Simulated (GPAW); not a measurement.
# Surface bands of Tl(001)

A film of Tl (space group P6₃/mmc) with (001) faces, 6 atomic planes thick (a = 3.456 Å in the plane). The left map weighs each state by its share in the outer layers of one face and the vacuum above them, the right one by its share in a slice in the middle. Calculated in GPAW with the PBEsol functional (a plane-wave cutoff of 420 eV and 12 × 12 × 1 k-points). Zero is the Fermi level.

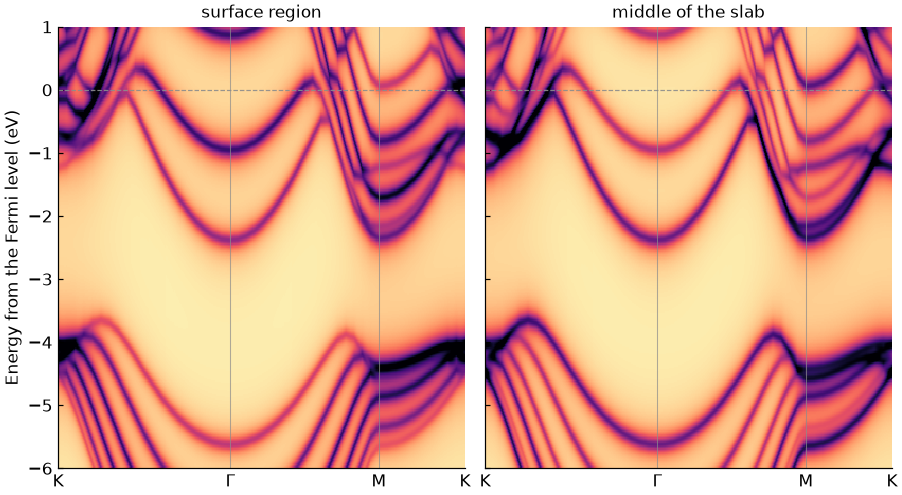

The most surface-bound level at the labelled points is the one at −1.71 eV at M, with 68 % of its weight in the two outer regions.

| point | energy (eV) | weight in the two outer regions (%) | weight in the middle region (%) |
| --- | --- | --- | --- |
| M | −1.71 | 68 | 6 |

That is how surface states and resonances show up in a slab. For comparison, half of all levels shown have more than 34 % of their weight in the outer regions and more than 15 % in the middle one. In a film of 6 planes other surface states can reach the middle too and so miss this list.

For this picture levels are drawn 180 meV wide (full width at half height), and joined by number between the computed points, so a crossing can look like a narrow gap; dark means much weight. Each panel has its own colour scale. Spin–orbit coupling is left out. It splits the 6p states of Tl by over 1 eV, so the real states there look different.

Run time: 2.3 min on 4 MPI ranks of Intel Xeon 6975P-C (Granite Rapids), shared host (GPAW, SCF and bands, PBEsol, Tl, 6 atoms, k-mesh 12×12×1, cutoff 420 eV).
